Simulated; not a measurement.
# Energy of TiO₂ along a strain of the cell

System: TiO₂ (I4₁/amd, 6 atoms in the cell).
Method: DFT PBE+U, scalar-relativistic, plane waves, PAW, Ueff = 4 eV on Ti d, no spin polarisation.

The 6 runs differ only in the geometry, by a strain of the cell at fixed fractional positions. Against run 4, the strain is εzz = η. The structure derives from an entry of the Crystallography Open Database.

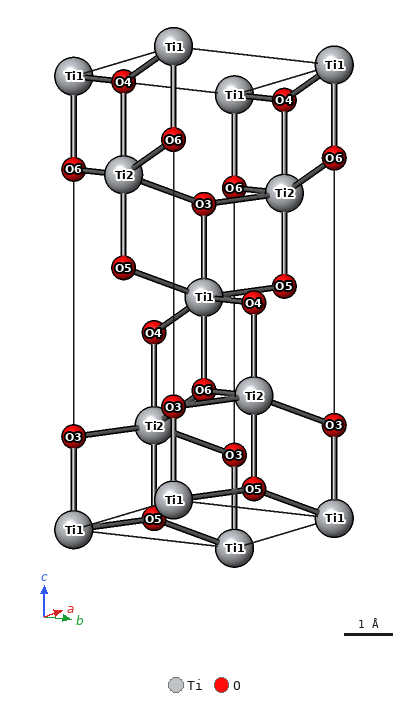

Figure 1. The structure of run 4 (ball-and-stick view of the cell 2 times as large as that of the calculation, set on its symmetry axes, seen at an oblique angle; atoms are numbered from 1 in the order of the input).

### Input of run 4
```yaml
crystal:
  lattice:
    - [-2.0043, 2.0043, 4.8887928505]
    - [2.0043, -2.0043, 4.8887928505]
    - [2.0043, 2.0043, -4.8887928505]
  atoms:
    - { symbol: Ti, position: [0.0, 0.0, 0.0] }
    - { symbol: Ti, position: [0.75, 0.25, 0.5] }
    - { symbol: O, position: [0.2052682436, 0.2052682436, 0.0] }
    - { symbol: O, position: [0.9552682436, 0.4552682436, 0.5] }
    - { symbol: O, position: [0.5447317564, 0.0447317564, 0.5] }
    - { symbol: O, position: [0.7947317564, 0.7947317564, 0.0] }
basis:
  ecutwfc: 520.0
kpoints:
  mp_grid: { grid: [8, 8, 8] }
hamiltonian:
  xc: pbe
  hubbard: { sites: [{ species: Ti, l: d, u_eff: 4.0 }] }
scf:
  occupations: { method: gaussian, width: 0.05 }
output:
  forces: true
  stress: true
  eigenvalues: true
```

Command:
```bash
dft run input.yaml --threads 2 --pin off --max-ram 4096MiB --backend cpu --events-out ev --progress --plain --runs-dir out
```

Lattice vectors (Å) and fractional positions of run 4:
```
  -2.004300    2.004300    4.888793
   2.004300   -2.004300    4.888793
   2.004300    2.004300   -4.888793
Ti  0.000000  0.000000  0.000000
Ti  0.750000  0.250000  0.500000
O   0.205268  0.205268  0.000000
O   0.955268  0.455268  0.500000
O   0.544732  0.044732  0.500000
O   0.794732  0.794732  0.000000
```

Run 3 differs from it as follows:
```diff
-    - [-2.0043, 2.0043, 4.8887928505]
-    - [2.0043, -2.0043, 4.8887928505]
-    - [2.0043, 2.0043, -4.8887928505]
+    - [-2.0043, 2.0043, 4.75845]
+    - [2.0043, -2.0043, 4.75845]
+    - [2.0043, 2.0043, -4.75845]
```

### Results, with one run withheld

| run | strain parameter η (%) | free energy per atom, from the lowest run given (meV) | pressure (GPa) | gap on the mesh (eV) |
| --- | --- | --- | --- | --- |
| 1 | −7.9998 | 44.04 | 4.46 | 2.76 |
| 2 | −5.3335 | 0.00 | −3.61 | 2.65 |
| 3 | −2.6662 | ? | ? | ? |
| 4 | 0.0000 | 3.34 | −14.91 | 2.40 |
| 5 | 5.3338 | 80.48 | −21.76 | 2.18 |
| 6 | 8.0001 | 134.45 | −24.05 | 2.09 |

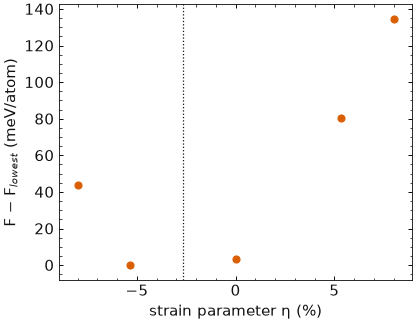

Figure 2. Free energy per atom of the runs given; the dotted line marks run 3.

Estimate the energy of run 3 from the others.

A cubic polynomial in the coordinate, fitted to the 5 runs given, misses them by at most 0.79 meV per atom. With x = η − 0.0001, it reads F = 2.5538 + 9.0599 x + 1.3496 x² − 0.053272 x³ (meV per atom). At run 3 it gives −11.00 meV per atom, and the run itself gives −10.69. The fit has its minimum at η = −2.8690 %. The gap on the mesh goes, without turning, from 2.76 eV in run 1 to 2.09 eV in run 6; run 3 has 2.52 eV. These are gaps of this functional on this mesh, which can miss the band edges; they aren't the measured gap.

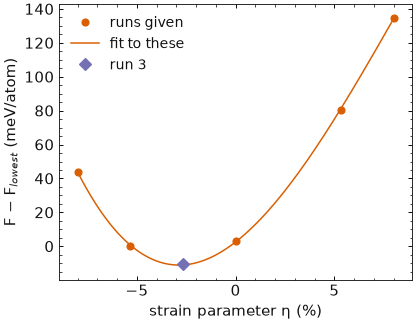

Figure 3. The fit and the withheld run.

### Output, shortened to warnings, some set-up lines, iterations and results (run 3)
```
Basis set: ecut = 520 eV, 2097 PW (Γ), exchange–correlation on 90×90×90 points (8 copies of the dense FFT grid, shifted against one another)
Symmetry: 16 space group operations
k-points: 59 of 512
Initial density: superposition of atomic densities (chi_scale 0.1, normalization cell, long waves of neutral atoms under a Hubbard term (reshape's long-wave potential 0.00 eV rms, cloud 2.26 Å wide))
[...]
SCF iter   1: F=—  HF=-7271.198543 eV  |F-HF|=—  |Δ(HF+E_count)|=         —  Δρ=8.10e-2  dr2=5.63e0  ethr=3.10e-3  ⟨swp⟩=4.6  Hψ=7038  notcnv=0
SCF iter   2: F=—  HF=-7272.150602 eV  |F-HF|=—  |Δ(HF+E_count)|=   9.52e-1  Δρ=1.34e-1  dr2=1.34e1  ethr=3.10e-3  ⟨swp⟩=3.0  Hψ=4030  notcnv=0  defer=102  recentre
SCF iter   3: F=—  HF=-7270.540553 eV  |F-HF|=—  |Δ(HF+E_count)|=    1.61e0  Δρ=4.01e-2  dr2=1.35e0  ethr=3.10e-3  ⟨swp⟩=4.2  Hψ=4156  notcnv=0  defer=103
SCF iter   4: F=—  HF=-7270.503880 eV  |F-HF|=—  |Δ(HF+E_count)|=   3.67e-2  Δρ=9.82e-3  dr2=3.29e-2  ethr=2.81e-3  ⟨swp⟩=2.9  Hψ=3347  notcnv=0  defer=95
SCF iter   5: F=—  HF=-7270.531831 eV  |F-HF|=—  |Δ(HF+E_count)|=   2.80e-2  Δρ=2.70e-3  dr2=3.61e-3  ethr=6.86e-5  ⟨swp⟩=2.9  Hψ=3136  notcnv=0  defer=95
SCF iter   6: F=—  HF=-7270.532073 eV  |F-HF|=—  |Δ(HF+E_count)|=   2.42e-4  Δρ=4.92e-4  dr2=8.56e-5  ethr=7.53e-6  ⟨swp⟩=2.1  Hψ=2675  notcnv=0  defer=95
SCF iter   7: F=—  HF=-7270.532151 eV  |F-HF|=—  |Δ(HF+E_count)|=   7.81e-5  Δρ=1.37e-4  dr2=1.10e-5  ethr=1.78e-7  ⟨swp⟩=2.4  Hψ=2893  notcnv=0  defer=95
SCF iter   8: F=—  HF=-7270.532151 eV  |F-HF|=—  |Δ(HF+E_count)|=   5.61e-7  Δρ=1.51e-5  dr2=1.32e-7  ethr=2.30e-8  ⟨swp⟩=2.4  Hψ=2798  notcnv=0  defer=95
SCF iter   9: F=-7270.532151 eV  HF=-7270.532151 eV  |F-HF|=5.94e-9  |Δ(HF+E_count)|=   1.60e-8  Δρ=3.26e-6  dr2=7.84e-9  ethr=2.08e-10  ⟨swp⟩=9.9  Hψ=7407  notcnv=0
SCF 1 converged in 9 iterations: F = -7270.532151 eV  dr2 = 7.84e-9
SCF converged after 9 iterations
Free energy (F): -7270.532151 eV
Harris-Foulkes:  -7270.532151 eV  (|F-HF|=5.94e-9)
Internal energy: -7270.532151 eV  (E = F + TS)
E sigma→0 (E₀):  -7270.532151 eV
Fermi energy:    7.298652 eV
--- Per-component energies (eV) ---
  E_band       = -527.100297
  E_kinetic    = 1233.948999
  E_local      = -3794.327608  (includes V_loc(G=0)·N_el)
  E_nonlocal   = 193.710534
  E_hartree    = 1463.267348
  E_xc         = -490.068664
  E_vxc        = -620.252244  (∫ρ·V_xc dr)
  E_hubbard    = 6.316775  (on-site DFT+U / exact-exchange correction)
  E_vhub       = 4.441561  (the Hubbard potential's part of the band-sum identity)
  E_paw        = -2718.881373  (= ΣΔE_a)
  E_vpaw       = -471.157536  (= ΣTr[D̂ρ^β])
  E_aug_tail   = 0.003089  (compensation charges beyond the density's cutoff)
  E_ewald      = -3164.501251
  E_smearing   = -0.000000  (= −TS)
  E_closure    = 0.000000  (closes the sum)
  Σ components = -7270.532151   (vs F -7270.532151, Δ=0.00e0)
--- Forces (eV/Å), atoms counted from 1 ---
  atom   1  Ti    -0.00000000     0.00000000    -0.00000000
  atom   2  Ti     0.00000000     0.00000000     0.00000000
  atom   3  O      0.00000000     0.00000000     0.33276348
  atom   4  O     -0.00000000     0.00000000     0.33276348
  atom   5  O     -0.00000000     0.00000000    -0.33276348
  atom   6  O      0.00000000     0.00000000    -0.33276348
  max |Σ_I F_I| component: 5.55e-17 eV/Å
--- Stress (GPa, compression-positive) ---
      -14.259597      -0.000000       0.000000
       -0.000000     -14.259597      -0.000000
        0.000000      -0.000000      -1.346278
  P = ⅓ Tr σ = -9.9552 GPa (-99.552 kbar)
Occupation matrices written to [file]
```

Time and hardware: 6 timed runs behind this (PBE+U single point; inputs of 6 atoms) needed 17 to 23 s of wall time each (median 21 s), on 2 threads of Intel Xeon at 2.5 GHz (Skylake/Cascade Lake). The hosts were shared with other jobs. The program was a development build.
